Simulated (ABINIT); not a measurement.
# Zero-point renormalisation of the gap of SiC (Moissanite 3C) by perturbation theory, part 3 of 4

Aim: the zero-point and thermal shift of the gap of SiC (Moissanite 3C) in non-adiabatic Allen–Heine–Cardona theory.

ABINIT 10.8.3; DFT PBE, scalar-relativistic, plane waves, PseudoDojo norm-conserving pseudopotentials.

So far. Step 3 (Linear response on the coarse mesh): The ε∞ is isotropic, 7.06. Step 6 (Self-energy, k-mesh 8×8×8, fine mesh 8×8×8): On the mass shell the zero-point shift moves by +83 meV from the mesh before.

**9. Self-energy on 4×4×4, no Sternheimer term, sternheimer 0**

In this try the input is made faulty on purpose, to show what that does.

This step: DFT PBE, scalar-relativistic, plane waves, PseudoDojo norm-conserving pseudopotentials (ABINIT 10.8.3).

Contents of eph_q4-nostern.abi:

```
# electron-phonon self-energy
optdriver 7
eph_task 4
getddb_filepath "merged_DDB"
getdvdb_filepath "merged_DVDB"
getwfk_filepath "nscf4_14o_WFK"
getpot_filepath "gso_POT"
ddb_ngqpt 4 4 4
eph_ngqpt_fine 4 4 4
eph_stern 0
eph_intmeth 1
zcut 0.01 eV
tmesh 0.0 100.0 9
gw_qprange 0
symsigma 1
eph_frohl_ntheta 12
nfreqsp 241
freqspmax 2.4 eV
prtphdos 0
mixprec 1
boxcutmin 1.1
tolwfr 1.0d-14

# basis, mesh and filling
ecut 41.0
ngkpt 4 4 4
nshiftk 1
shiftk 0.0 0.0 0.0
istwfk *1
occopt 1
nband 14
nstep 100
diemac 9.0
prtebands 0
prtgsr 0

# cell and atoms
acell 3*1.0 Angstrom
rprim 
    -2.179 0.0 2.179
    0.0 2.179 2.179
    -2.179 2.179 0.0
ntypat 2
znucl 14 6
natom 2
typat 1 2
xred 
    0.0 0.0 0.0
    0.25 0.25 0.25
pp_dirpath "./pseudo"
pseudos "Si.upf, C.upf"
```

Started as:

```bash
> OMP_NUM_THREADS=1 mpirun -n 5 abinit eph_q4-nostern.abi > eph_q4-nostern.log
```

The program printed:

```text
- input  file    -> eph_q4-nostern.abi
- output file    -> eph_q4-nostern.abo
- root for input  files -> eph_q4-nosterni
- root for output files -> eph_q4-nosterno

 Symmetries : space group F-4 3 m (#216); Bravais cF (face-center cubic)
================================================================================
 Values of the parameters that define the memory need of the present run
     intxc =       0    ionmov =       0      iscf =       7    lmnmax =       6
     lnmax =       6     mgfft =      20  mpssoang =       3    mqgrid =    3001
[...]
tolwfr      1.00000000E-14
            tmesh      0.00000000E+00  1.00000000E+02  9.00000000E+00
            typat      1  2
           xangst      0.0000000000E+00  0.0000000000E+00  0.0000000000E+00
[...]
xcart      0.0000000000E+00  0.0000000000E+00  0.0000000000E+00
                      -2.0588566142E+00  2.0588566142E+00  2.0588566142E+00
             xred      0.0000000000E+00  0.0000000000E+00  0.0000000000E+00
                       2.5000000000E-01  2.5000000000E-01  2.5000000000E-01
             zcut      3.67493222E-04 Hartree
            znucl       14.00000    6.00000

================================================================================
```

Elapsed: 13 s, on 5 MPI ranks of Intel Xeon at 2.80GHz (Skylake/Cascade Lake), shared host; peak memory 0.08 GiB; 19 s of CPU time.

Numbers from this step:

- zero-point shift, linearised: -224 meV
- zero-point shift on the mass shell: -306 meV
- valence shift: 160 meV, on the mass shell, 0 K
- conduction shift: -146 meV, on the mass shell, 0 K
- Z of the valence top: 0.796
- Z of the conduction bottom: 0.662
- gap shift at 300 K: -327 meV

Bands 1 to 4 are filled; E_QP and Z are left blank where the level sits near a pole and the linearised equation fails. Self energy, by row:

```
T (K)   k1   k2  k3  band  E_KS (eV)  E_QP (eV)  E_QP - E_KS (eV)  Re Sigma(E_KS) (eV)  Im Sigma(E_KS) (eV)      Z  Fan-Migdal (eV)  Debye-Waller (eV)
    0    0    0   0     2      6.834      6.961             0.127                 0.16               -0.001  0.796            0.052              0.108
    0    0    0   0     3      6.834      6.961             0.127                 0.16               -0.001  0.796            0.052              0.108
    0    0    0   0     4      6.834      6.961             0.127                 0.16               -0.001  0.796            0.052              0.108
    0    0    0   0     5      13.06      12.97            -0.088               -0.136               -0.006  0.646           -0.086              -0.05
  300    0    0   0     2      6.834      6.969             0.134                0.172               -0.001  0.783            0.035              0.136
  300    0    0   0     3      6.834      6.969             0.134                0.172               -0.001  0.783            0.035              0.136
  300    0    0   0     4      6.834      6.969             0.134                0.172               -0.001  0.783            0.035              0.136
  300    0    0   0     5      13.06      12.96            -0.097               -0.159               -0.008  0.607           -0.091             -0.068
  600    0    0   0     2      6.834      6.989             0.155                0.213               -0.001  0.727            0.006              0.207
  600    0    0   0     3      6.834      6.989             0.155                0.213               -0.001  0.727            0.006              0.207
  600    0    0   0     4      6.834      6.989             0.155                0.213               -0.001  0.727            0.006              0.207
  600    0    0   0     5      13.06          -                 -               -0.228               -0.023      -           -0.118              -0.11
    0  0.5  0.5   0     3      3.643      3.747             0.103                0.126               -0.002   0.82            0.046               0.08
    0  0.5  0.5   0     4      3.643      3.747             0.103                0.126               -0.002   0.82            0.046               0.08
    0  0.5  0.5   0     5      8.196      8.099            -0.097               -0.146               -0.005  0.662           -0.118             -0.028
  300  0.5  0.5   0     3      3.643      3.754             0.111                0.141               -0.002  0.786            0.037              0.104
  300  0.5  0.5   0     4      3.643      3.754             0.111                0.141               -0.002  0.786            0.037              0.104
  300  0.5  0.5   0     5      8.196      8.098            -0.099               -0.155               -0.006  0.638           -0.117             -0.038
  600  0.5  0.5   0     3      3.643      3.766             0.123                0.182               -0.005  0.673            0.022               0.16
  600  0.5  0.5   0     4      3.643      3.766             0.123                0.182               -0.005  0.673            0.022               0.16
  600  0.5  0.5   0     5      8.196      8.098            -0.098               -0.178               -0.008  0.553           -0.117             -0.061
```

Non-adiabatic Allen-Heine-Cardona theory, fixed cell. Shift of the fundamental gap, on the mass shell against temperature:

```
temperature (K)  shift of the fundamental gap, on the mass shell (meV)
              0                                                   -306
            100                                                   -307
            200                                                   -313
            300                                                   -327
            400                                                   -345
            500                                                   -367
            600                                                   -391
            700                                                   -417
            800                                                   -444
```

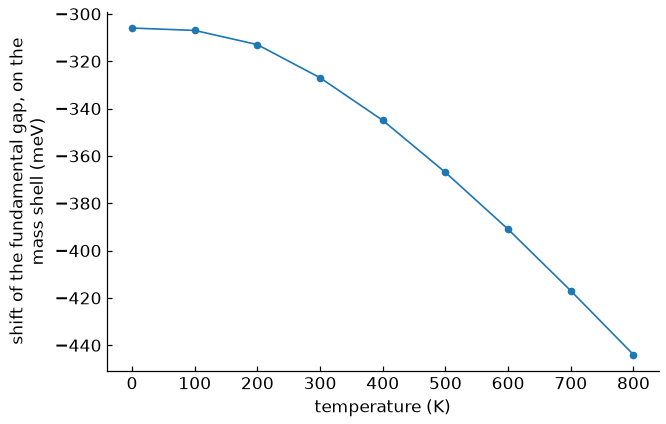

Shift of the fundamental gap, on the mass shell, plotted against temperature.

This run: no Sternheimer term with few empty bands.

The setting is unsound, so these numbers are not to be trusted.

Side by side:

```
                                      quantity  this run  reference run on the same mesh  difference
      zero-point shift on the mass shell (meV)      -306                            -280         -26
   valence shift (meV, on the mass shell, 0 K)       160                             141          19
conduction shift (meV, on the mass shell, 0 K)      -146                            -139          -7
                      gap shift at 300 K (meV)      -327                            -297         -30
```

One result that differs is the valence shift, 160 meV, on the mass shell, 0 K against 141 meV, on the mass shell, 0 K.

**10. Self-energy on 4×4×4, broadening 1 meV, zcut 0.001 eV**

eph_q4-zcut1.abi, as its differences from eph_q4-nostern.abi of step 9:

```diff
@@ -9,5 +9,5 @@
 eph_ngqpt_fine 4 4 4
-eph_stern 0
+eph_stern 1
 eph_intmeth 1
-zcut 0.01 eV
+zcut 0.001 eV
 tmesh 0.0 100.0 9
```

Started as:

```bash
> OMP_NUM_THREADS=1 mpirun -n 5 abinit eph_q4-zcut1.abi > eph_q4-zcut1.log
```

The program printed:

```text
- input  file    -> eph_q4-zcut1.abi
- output file    -> eph_q4-zcut1.abo
- root for input  files -> eph_q4-zcut1i
- root for output files -> eph_q4-zcut1o

 Symmetries : space group F-4 3 m (#216); Bravais cF (face-center cubic)
================================================================================
 Values of the parameters that define the memory need of the present run
     intxc =       0    ionmov =       0      iscf =       7    lmnmax =       6
     lnmax =       6     mgfft =      20  mpssoang =       3    mqgrid =    3001
[...]
tolwfr      1.00000000E-14
            tmesh      0.00000000E+00  1.00000000E+02  9.00000000E+00
            typat      1  2
           xangst      0.0000000000E+00  0.0000000000E+00  0.0000000000E+00
[...]
xcart      0.0000000000E+00  0.0000000000E+00  0.0000000000E+00
                      -2.0588566142E+00  2.0588566142E+00  2.0588566142E+00
             xred      0.0000000000E+00  0.0000000000E+00  0.0000000000E+00
                       2.5000000000E-01  2.5000000000E-01  2.5000000000E-01
             zcut      3.67493222E-05 Hartree
            znucl       14.00000    6.00000

================================================================================
```

The job ended after 18 s (5 MPI ranks; peak memory 0.08 GiB).

This step gave:

| Property | Result |
| --- | --- |
| zero-point shift, linearised | -203 meV |
| zero-point shift on the mass shell | -280 meV |
| valence shift | 141 meV, on the mass shell, 0 K |
| conduction shift | -139 meV, on the mass shell, 0 K |
| Z of the valence top | 0.792 |
| Z of the conduction bottom | 0.651 |
| gap shift at 300 K | -297 meV |

Bands 1 to 4 are filled; E_QP and Z are left blank where the level sits near a pole and the linearised equation fails. Self energy, by row:

```
T (K)   k1   k2  k3  band  E_KS (eV)  E_QP (eV)  E_QP - E_KS (eV)  Re Sigma(E_KS) (eV)  Im Sigma(E_KS) (eV)      Z  Fan-Migdal (eV)  Debye-Waller (eV)
    0    0    0   0     2      6.834      6.946             0.112                0.141                    0  0.792           -1.271              1.413
    0    0    0   0     3      6.834      6.946             0.112                0.141                    0  0.792           -1.271              1.413
    0    0    0   0     4      6.834      6.946             0.112                0.141                    0  0.792           -1.271              1.413
    0    0    0   0     5      13.06      12.97            -0.084               -0.131               -0.001  0.643           -0.388              0.257
  300    0    0   0     2      6.834      6.954              0.12                0.153                    0  0.779           -1.628              1.781
  300    0    0   0     3      6.834      6.954              0.12                0.153                    0  0.779           -1.628              1.781
  300    0    0   0     4      6.834      6.954              0.12                0.153                    0  0.779           -1.628              1.781
  300    0    0   0     5      13.06      12.97            -0.084               -0.156               -0.001  0.542           -0.481              0.325
  600    0    0   0     2      6.834      6.972             0.138                0.191                    0  0.723           -2.508              2.699
  600    0    0   0     3      6.834      6.972             0.138                0.191                    0  0.723           -2.508              2.699
  600    0    0   0     4      6.834      6.972             0.138                0.191                    0  0.723           -2.508              2.699
  600    0    0   0     5      13.06          -                 -               -0.234               -0.003      -           -0.728              0.494
    0  0.5  0.5   0     3      3.643      3.724             0.081                0.099                    0  0.817           -0.767              0.866
    0  0.5  0.5   0     4      3.643      3.724             0.081                0.099                    0  0.817           -0.767              0.866
    0  0.5  0.5   0     5      8.196      8.106            -0.091               -0.139               -0.001  0.651           -0.208              0.069
  300  0.5  0.5   0     3      3.643      3.729             0.086                 0.11                    0  0.783           -0.986              1.095
  300  0.5  0.5   0     4      3.643      3.729             0.086                 0.11                    0  0.783           -0.986              1.095
  300  0.5  0.5   0     5      8.196      8.106             -0.09               -0.144               -0.001  0.627            -0.24              0.096
  600  0.5  0.5   0     3      3.643      3.736             0.092                0.138                    0  0.667           -1.526              1.664
  600  0.5  0.5   0     4      3.643      3.736             0.092                0.138                    0  0.667           -1.526              1.664
  600  0.5  0.5   0     5      8.196       8.11            -0.087                -0.16               -0.001  0.541           -0.315              0.155
```

Non-adiabatic Allen-Heine-Cardona theory, fixed cell. The shift of the fundamental gap, on the mass shell by temperature:

```
temperature (K)  shift of the fundamental gap, on the mass shell (meV)
              0                                                   -280
            100                                                   -281
            200                                                   -287
            300                                                   -297
            400                                                   -313
            500                                                   -331
            600                                                   -351
            700                                                   -372
            800                                                   -393
```

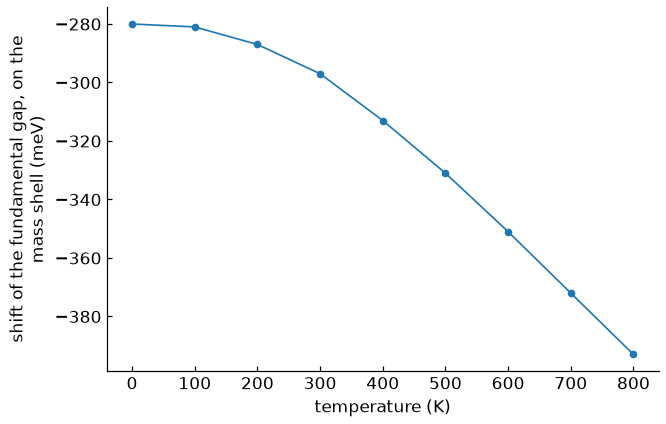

Shift of the fundamental gap, on the mass shell against temperature.

This run: changed: zcut 0.001 eV.

(Continued in part 4 of 4.)

[Launcher and loader lines and one remark on files are left out of these logs.]

[Logs are printed without paths, hosts, clocks, repeated set-up lines and the standing remarks that a program may print on its own settings, such as how far it seeks lower states.]

[Hosts, paths, dates, database ids (printed as entryN), source tags and the programs' standing remarks are cut or masked in the printed files.]
